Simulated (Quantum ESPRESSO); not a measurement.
## Calcium (Fm-3m): phonons by linear response

How does Calcium (Fm-3m) vibrate, and is this structure a minimum?

Main program and level: Quantum ESPRESSO 7.5; DFT PBEsol, scalar-relativistic, plane waves, PseudoDojo norm-conserving pseudopotentials.

### 1. The structure

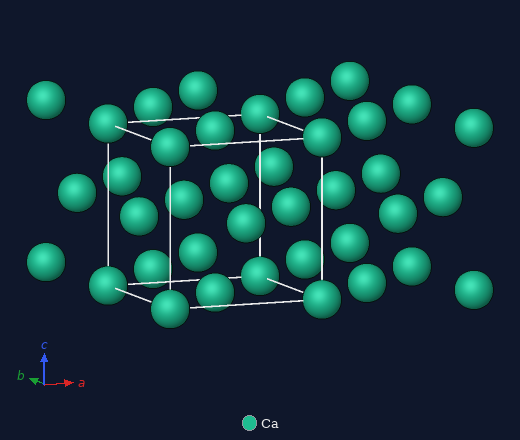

The starting structure, seen from a free direction (calcium teal). 2×2×1 cells are drawn. This picture shows the conventional cell, with its axes. Some periodic images of atoms are drawn too.

As a file:

```cif
data_structure
_symmetry_space_group_name_H-M 'Fm-3m'
_symmetry_Int_Tables_number 225
_cell_length_a 5.5884
_cell_length_b 5.5884
_cell_length_c 5.5884
_cell_angle_alpha 90.000
_cell_angle_beta 90.000
_cell_angle_gamma 90.000
_cell_volume 174.53
loop_
_atom_site_label
_atom_site_type_symbol
_atom_site_symmetry_multiplicity
_atom_site_Wyckoff_symbol
_atom_site_fract_x
_atom_site_fract_y
_atom_site_fract_z
_atom_site_occupancy
Ca1 Ca 4 a 0.00000 0.00000 0.00000 1
```

### 2. A first look

Before anything dear is run, a loose run with smearing shows whether this is a metal and how far the cell is from rest.

probe.in reads:

```
&control
   calculation = 'scf'
   prefix = 'x'
   outdir = './tmp'
   pseudo_dir = './pseudo'
   tprnfor = .true.
   tstress = .true.
   verbosity = 'high'
/
&system
   ibrav = 0
   nat = 1
   ntyp = 1
   ecutwfc = 68.0
   occupations = 'smearing'
   smearing = 'gaussian'
   degauss = 0.01
/
&electrons
   conv_thr = 1.0d-07
   mixing_beta = 0.7
   electron_maxstep = 100
/
ATOMIC_SPECIES
 Ca     40.0780  Ca.upf
CELL_PARAMETERS angstrom
     0.000000000    2.794200000    2.794200000
     2.794200000    0.000000000    2.794200000
     2.794200000    2.794200000    0.000000000
ATOMIC_POSITIONS crystal
 Ca     0.000000000   0.000000000   0.000000000
K_POINTS automatic
 6 6 6 0 0 0
```

Command:

```
OMP_NUM_THREADS=1 mpirun -n 4 pw.x -nk 4 -in probe.in > probe.out
```

What it wrote:

```text
[banners, grids, parts of the stress and lines that vanish by symmetry left out]
Program PWSCF v.7.5
     Message from routine setup:
     using ibrav=0 with symmetry is DISCOURAGED, use correct ibrav instead
[...]
kinetic-energy cutoff     =      68.0000  Ry
     charge density cutoff     =     272.0000  Ry
     scf convergence threshold =      1.0E-07
[...]
Exchange-correlation= PBESOL
                           (   1   4  10   8   0   0   0)
[...]
48 Sym. Ops., with inversion, found
[...]
(     0          1          0      )
                  (     0          0          1      )
[...]
( -0.0000000  1.0000000  0.0000000 )
                  ( -0.0000000  0.0000000  1.0000000 )
[...]
(     1          0         -1      )
                  (     0          0         -1      )
[...]
(  1.0000000 -0.0000000 -0.0000000 )
                  (  0.0000000 -1.0000000 -0.0000000 )
[...]
(    -1          1          0      )
                  (     0          1         -1      )
[...]
( -1.0000000  0.0000000 -0.0000000 )
                  ( -0.0000000  1.0000000 -0.0000000 )
[...]
number of k points=    16  Gaussian smearing, width (Ry)=  0.0100
[...]
End of self-consistent calculation
[...]
the Fermi energy is     4.7514 ev
!    total energy              =     -77.28334531 Ry
[...]
convergence has been achieved in   4 iterations
[...]
atom    1 type  1   force =     0.00000000    0.00000000    0.00000000
[...]
Total force =     0.000000     Total SCF correction =     0.000000
[...]
total   stress  (Ry/bohr**3)                   (kbar)     P=      -11.99
[...]
XML data file, charge density, pseudopotentials, collected wavefunctions

   JOB DONE.
```

Run time: 3.5 s. Hardware: 4 MPI ranks of Intel Xeon at 2.70GHz, shared host; 12 s of CPU time.

Numbers from this step:

- volume per atom: 43.63 Å³
- pressure: -1.199 GPa
- gap on the k-mesh: 0 eV

No gap opens on this mesh, so smearing is kept; the start stands at -1.2 GPa.

### 3. Relaxation

The relaxation runs at a cutoff a fifth above that of the response, since stress converges more slowly with the basis than frequencies do. Forces and stress are brought to rest with tight thresholds.

relax.in reads:

```
&control
   calculation = 'vc-relax'
   prefix = 'x'
   outdir = './tmp'
   pseudo_dir = './pseudo'
   tprnfor = .true.
   tstress = .true.
   forc_conv_thr = 2.0d-05
   etot_conv_thr = 1.0d-07
   nstep = 40
/
&system
   ibrav = 0
   nat = 1
   ntyp = 1
   ecutwfc = 82
   occupations = 'smearing'
   smearing = 'mv'
   degauss = 0.02
/
&electrons
   conv_thr = 1.0d-11
   mixing_beta = 0.7
   electron_maxstep = 100
/
&ions
/
&cell
   press_conv_thr = 0.2
/
ATOMIC_SPECIES
 Ca     40.0780  Ca.upf
CELL_PARAMETERS angstrom
     0.000000000    2.794200000    2.794200000
     2.794200000    0.000000000    2.794200000
     2.794200000    2.794200000    0.000000000
ATOMIC_POSITIONS crystal
 Ca     0.000000000   0.000000000   0.000000000
K_POINTS automatic
 12 12 12 0 0 0
```

Command:

```
OMP_NUM_THREADS=1 mpirun -n 4 pw.x -nk 4 -in relax.in > relax.out
```

What it wrote:

```text
[banners, grids, parts of the stress and lines that vanish by symmetry left out]
[banner, memory and clock lines left out]
Program PWSCF v.7.5

[...]
kinetic-energy cutoff     =      82.0000  Ry
     charge density cutoff     =     328.0000  Ry
     scf convergence threshold =      1.0E-11
[...]
energy convergence thresh.=      1.0E-07
     force convergence thresh. =      2.0E-05
     press convergence thresh. =      2.0E-01
     Exchange-correlation= PBESOL
                           (   1   4  10   8   0   0   0)
[...]
48 Sym. Ops., with inversion, found
[...]
number of k points=    72  Marzari-Vanderbilt smearing, width (Ry)=  0.0200
[...]
c_bands:  1 eigenvalues not converged
[...]
End of self-consistent calculation
[...]
the Fermi energy is     4.7255 ev
!    total energy              =     -77.28462847 Ry
[...]
convergence has been achieved in   7 iterations
[...]
atom    1 type  1   force =     0.00000000    0.00000000    0.00000000
     Total force =     0.000000     Total SCF correction =     0.000000
[...]
total   stress  (Ry/bohr**3)                   (kbar)     P=      -11.77
[...]
number of bfgs steps    =   0
[...]
CELL_PARAMETERS (angstrom)
[...]
ATOMIC_POSITIONS (crystal)
Ca               0.0000000000        0.0000000000        0.0000000000
[...]
New effective cutoffs (rho, wfc):  328.04   82.33
[...]
End of self-consistent calculation
[...]
the Fermi energy is     4.7664 ev
!    total energy              =     -77.28476452 Ry
[...]
convergence has been achieved in   5 iterations
[...]
atom    1 type  1   force =     0.00000000    0.00000000    0.00000000
     Total force =     0.000000     Total SCF correction =     0.000000
[...]
total   stress  (Ry/bohr**3)                   (kbar)     P=      -10.92
[...]
number of bfgs steps    =   1
[...]
WARNING: bfgs curvature condition failed, Theta= 0.865
[...]
CELL_PARAMETERS (angstrom)
[...]
ATOMIC_POSITIONS (crystal)
Ca               0.0000000000        0.0000000000        0.0000000000
[...]
New effective cutoffs (rho, wfc):  330.02   82.82
[...]
End of self-consistent calculation
[...]
the Fermi energy is     4.8282 ev
!    total energy              =     -77.28494823 Ry
[...]
convergence has been achieved in   7 iterations
[...]
atom    1 type  1   force =     0.00000000    0.00000000    0.00000000
     Total force =     0.000000     Total SCF correction =     0.000000
[...]
total   stress  (Ry/bohr**3)                   (kbar)     P=       -9.61
[...]
number of bfgs steps    =   2
[...]
CELL_PARAMETERS (angstrom)
[...]
ATOMIC_POSITIONS (crystal)
Ca               0.0000000000        0.0000000000        0.0000000000
[...]
New effective cutoffs (rho, wfc):  333.03   83.58
[...]
End of self-consistent calculation
[...]
the Fermi energy is     4.9223 ev
!    total energy              =     -77.28517695 Ry
[...]
convergence has been achieved in   7 iterations
[...]
atom    1 type  1   force =     0.00000000    0.00000000    0.00000000
[...]
atom    1 type  1   force =     0.00000000    0.00000000    0.00000000
     Total force =     0.000000     Total SCF correction =     0.000000
[...]
total   stress  (Ry/bohr**3)                   (kbar)     P=       -4.25
[...]
number of bfgs steps    =   4
[...]
CELL_PARAMETERS (angstrom)
[...]
ATOMIC_POSITIONS (crystal)
Ca               0.0000000000        0.0000000000        0.0000000000
[...]
New effective cutoffs (rho, wfc):  343.48   86.20
[...]
the Fermi energy is     5.2526 ev
!    total energy              =     -77.28551045 Ry
[...]
convergence has been achieved in   8 iterations
[...]
atom    1 type  1   force =     0.00000000    0.00000000    0.00000000
     Total force =     0.000000     Total SCF correction =     0.000000
[...]
total   stress  (Ry/bohr**3)                   (kbar)     P=        0.24
[...]
number of bfgs steps    =   5
[...]
CELL_PARAMETERS (angstrom)
[...]
ATOMIC_POSITIONS (crystal)
Ca               0.0000000000        0.0000000000        0.0000000000
[...]
New effective cutoffs (rho, wfc):  343.17   86.12
[...]
the Fermi energy is     5.2427 ev
!    total energy              =     -77.28551074 Ry
[...]
convergence has been achieved in   6 iterations
[...]
atom    1 type  1   force =     0.00000000    0.00000000    0.00000000
     Total force =     0.000000     Total SCF correction =     0.000000
[...]
total   stress  (Ry/bohr**3)                   (kbar)     P=       -0.01
[...]
number of bfgs steps    =   6
[...]
small trust_radius: resetting bfgs history
[...]
CELL_PARAMETERS (angstrom)
[...]
ATOMIC_POSITIONS (crystal)
Ca               0.0000000000        0.0000000000        0.0000000000
[...]
New effective cutoffs (rho, wfc):  343.17   86.12
[...]
End of self-consistent calculation
[...]
the Fermi energy is     5.2428 ev
!    total energy              =     -77.28551074 Ry
[...]
convergence has been achieved in   1 iterations
[...]
atom    1 type  1   force =     0.00000000    0.00000000    0.00000000
     Total force =     0.000000     Total SCF correction =     0.000000
[...]
total   stress  (Ry/bohr**3)                   (kbar)     P=       -0.01
[...]
bfgs converged in   8 scf cycles and   7 bfgs steps
[...]
End of BFGS Geometry Optimization
     Final enthalpy           =     -77.2855107372 Ry
     File ./tmp/x.bfgs deleted, as requested
[...]
CELL_PARAMETERS (angstrom)
[...]
ATOMIC_POSITIONS (crystal)
Ca               0.0000000000        0.0000000000        0.0000000000
[...]
Final scf calculation at the relaxed structure.
[...]
kinetic-energy cutoff     =      82.0000  Ry
     charge density cutoff     =     328.0000  Ry
     scf convergence threshold =      1.0E-13
[...]
press convergence thresh. =      2.0E-01
     Exchange-correlation= PBESOL
                           (   1   4  10   8   0   0   0)
[...]
48 Sym. Ops., with inversion, found
[...]
number of k points=    72  Marzari-Vanderbilt smearing, width (Ry)=  0.0200
[...]
c_bands:  1 eigenvalues not converged
     c_bands:  1 eigenvalues not converged
     c_bands:  1 eigenvalues not converged
[...]
c_bands:  4 eigenvalues not converged
     c_bands:  4 eigenvalues not converged
[...]
End of self-consistent calculation
[...]
the Fermi energy is     5.2428 ev
!    total energy              =     -77.28550883 Ry
[...]
convergence has been achieved in   8 iterations
[...]
atom    1 type  1   force =     0.00000000    0.00000000    0.00000000
     Total force =     0.000000     Total SCF correction =     0.000000
[...]
total   stress  (Ry/bohr**3)                   (kbar)     P=       -0.00
[...]
XML data file, charge density, pseudopotentials, collected wavefunctions
```

The job ended after 2.2 min (4 MPI ranks; 8.8 min of CPU time).

Relaxation path:

```csv
step,energy less that of the first step (eV),largest force (eV/Å),pressure (GPa),volume (Å³)
1,0.0000,0.0000,-1.18,43.63
2,-0.0019,0.0000,-1.09,43.37
3,-0.0044,0.0000,-0.96,42.98
4,-0.0075,0.0000,-0.76,42.40
5,-0.0106,0.0000,-0.42,41.54
6,-0.0120,0.0000,0.02,40.48
7,-0.0120,0.0000,0.00,40.53
8,-0.0120,0.0000,0.00,40.53
9,-0.0120,0.0000,0.00,40.53
```

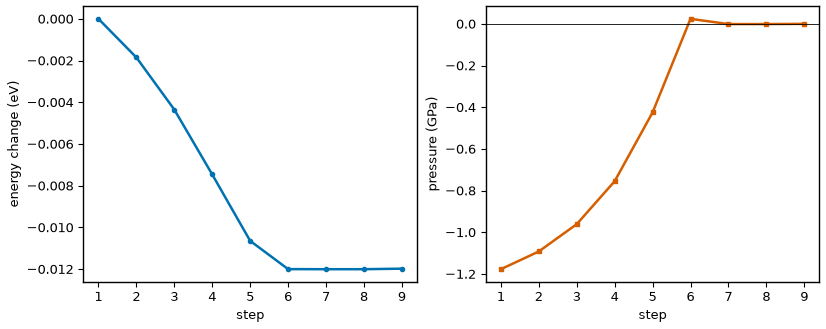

Energy and pressure along the relaxation.

```csv
"conventional cell, symmetrised",before,after,change
a (Å),5.588,5.453,-2.4 %
b (Å),5.588,5.453,-2.4 %
c (Å),5.588,5.453,-2.4 %
volume (Å³/atom),43.63,40.53,-7.1 %
```

Final coordinates:

```xyz
1
Lattice="0.0000 2.7264 2.7264 2.7264 0.0000 2.7264 2.7264 2.7264 0.0000" Properties=species:S:1:pos:R:3 pbc="T T T"
Ca    0.0000    0.0000    0.0000
```

The last row of the table of steps is pw.x's closing run on a basis chosen anew for the final cell, so its energy can jump.

This step gave:

```
volume per atom : 40.53 Å³
pressure        : 0 GPa
```

The volume changes by -7.1 % from the cell with which this run began.

### 4. Self-consistent run for the response

Perturbation theory inherits every error of the wavefunctions, so the threshold is set near the limit of the arithmetic. Smearing stays on, as the first look found no gap above 0.3 eV.

scf.in reads:

```
&control
   calculation = 'scf'
   prefix = 'x'
   outdir = './tmp'
   pseudo_dir = './pseudo'
   tprnfor = .true.
   tstress = .true.
/
&system
   ibrav = 0
   nat = 1
   ntyp = 1
   ecutwfc = 68.0
   occupations = 'smearing'
   smearing = 'mv'
   degauss = 0.02
/
&electrons
   conv_thr = 1.0d-12
   mixing_beta = 0.7
   electron_maxstep = 100
/
ATOMIC_SPECIES
 Ca     40.0780  Ca.upf
CELL_PARAMETERS angstrom
     0.000000000    2.726429427    2.726429427
     2.726429427    0.000000000    2.726429427
     2.726429427    2.726429427    0.000000000
ATOMIC_POSITIONS crystal
 Ca     0.000000000   0.000000000   0.000000000
K_POINTS automatic
 12 12 12 0 0 0
```

Command:

```
OMP_NUM_THREADS=1 mpirun -n 4 pw.x -nk 4 -in scf.in > scf.out
```

What it wrote:

```text
[banners, grids, parts of the stress and lines that vanish by symmetry left out]
[banner, memory and clock lines left out]
Program PWSCF v.7.5

[...]
kinetic-energy cutoff     =      68.0000  Ry
     charge density cutoff     =     272.0000  Ry
     scf convergence threshold =      1.0E-12
[...]
Exchange-correlation= PBESOL
                           (   1   4  10   8   0   0   0)
[...]
48 Sym. Ops., with inversion, found
[...]
number of k points=    72  Marzari-Vanderbilt smearing, width (Ry)=  0.0200
[...]
End of self-consistent calculation
[...]
the Fermi energy is     5.2427 ev
!    total energy              =     -77.28549069 Ry
[...]
convergence has been achieved in   7 iterations
[...]
atom    1 type  1   force =     0.00000000    0.00000000    0.00000000
     Total force =     0.000000     Total SCF correction =     0.000000
[...]
total   stress  (Ry/bohr**3)                   (kbar)     P=       -0.16
[...]
XML data file, charge density, pseudopotentials, collected wavefunctions
```

It took 14 s on 4 MPI ranks; 54 s of CPU time.

Numbers from this step:

```yaml
pressure: -0.016 GPa
```

The cell stands at -0.016 GPa, close enough for phonons.

### 5. Levels on a dense mesh

The coupling is a sum over pairs of states at the Fermi level and needs a much denser mesh than the density does.

scf_fit.in, as its differences from scf.in of step 4:

```diff
@@ -16,5 +16,6 @@
    degauss = 0.02
+   la2F = .true.
 /
 &electrons
-   conv_thr = 1.0d-12
+   conv_thr = 1.0d-10
    mixing_beta = 0.7
@@ -31,2 +32,2 @@
 K_POINTS automatic
- 12 12 12 0 0 0
+ 24 24 24 0 0 0
```

Command:

```
OMP_NUM_THREADS=1 mpirun -n 4 pw.x -nk 4 -in scf_fit.in > scf_fit.out
```

What it wrote:

```text
[banners, grids, parts of the stress and lines that vanish by symmetry left out]
[banner, memory and clock lines left out]
Program PWSCF v.7.5

[...]
kinetic-energy cutoff     =      68.0000  Ry
     charge density cutoff     =     272.0000  Ry
     scf convergence threshold =      1.0E-10
[...]
Exchange-correlation= PBESOL
                           (   1   4  10   8   0   0   0)
[...]
48 Sym. Ops., with inversion, found
[...]
number of k points=   413  Marzari-Vanderbilt smearing, width (Ry)=  0.0200
[...]
c_bands:  1 eigenvalues not converged
     c_bands:  1 eigenvalues not converged
     c_bands:  1 eigenvalues not converged
     c_bands:  1 eigenvalues not converged
     c_bands:  1 eigenvalues not converged
[...]
c_bands:  1 eigenvalues not converged
     c_bands:  1 eigenvalues not converged
[...]
c_bands:  1 eigenvalues not converged
[...]
End of self-consistent calculation
[...]
the Fermi energy is     5.2395 ev
!    total energy              =     -77.28551582 Ry
[...]
convergence has been achieved in   6 iterations
[...]
atom    1 type  1   force =     0.00000000    0.00000000    0.00000000
     Total force =     0.000000     Total SCF correction =     0.000000
[...]
total   stress  (Ry/bohr**3)                   (kbar)     P=       -0.13
[...]
XML data file, charge density, pseudopotentials, collected wavefunctions
```

Wall time 61 s (4 MPI ranks).

Read from the output:

```
pressure : -0.01300 GPa
```

### 6. Self-consistent run for the response

The run on the dense mesh left its levels for the electron-phonon sums; ph.x needs the ground state on the coarse mesh, so pw.x runs once more in the same folder.

scf.in is that of step 4.

Command:

```
OMP_NUM_THREADS=1 mpirun -n 4 pw.x -nk 4 -in scf.in > scf.out
```

What it wrote:

```text
[banners, grids, parts of the stress and lines that vanish by symmetry left out]
[banner, memory and clock lines left out]
Program PWSCF v.7.5

[...]
kinetic-energy cutoff     =      68.0000  Ry
     charge density cutoff     =     272.0000  Ry
     scf convergence threshold =      1.0E-12
[...]
Exchange-correlation= PBESOL
                           (   1   4  10   8   0   0   0)
[...]
48 Sym. Ops., with inversion, found
[...]
number of k points=    72  Marzari-Vanderbilt smearing, width (Ry)=  0.0200
[...]
End of self-consistent calculation
[...]
the Fermi energy is     5.2427 ev
!    total energy              =     -77.28549069 Ry
[...]
convergence has been achieved in   7 iterations
[...]
atom    1 type  1   force =     0.00000000    0.00000000    0.00000000
     Total force =     0.000000     Total SCF correction =     0.000000
[...]
total   stress  (Ry/bohr**3)                   (kbar)     P=       -0.16
[...]
XML data file, charge density, pseudopotentials, collected wavefunctions
```

Run time: 15 s. Hardware: 4 MPI ranks; 57 s of CPU time.

This step gave:

```yaml
pressure: -0.016 GPa
```

(Continued in part 2 of 3.)

[Host names and launcher messages were left out of these logs when they were recorded.]

[Logs are printed without paths, hosts, clocks, repeated set-up lines and the standing remarks that a program may print on its own settings, such as how far it seeks lower states.]

[Hosts, paths, dates, database ids (printed as entryN), source tags and the programs' standing remarks are cut or masked in the printed files.]
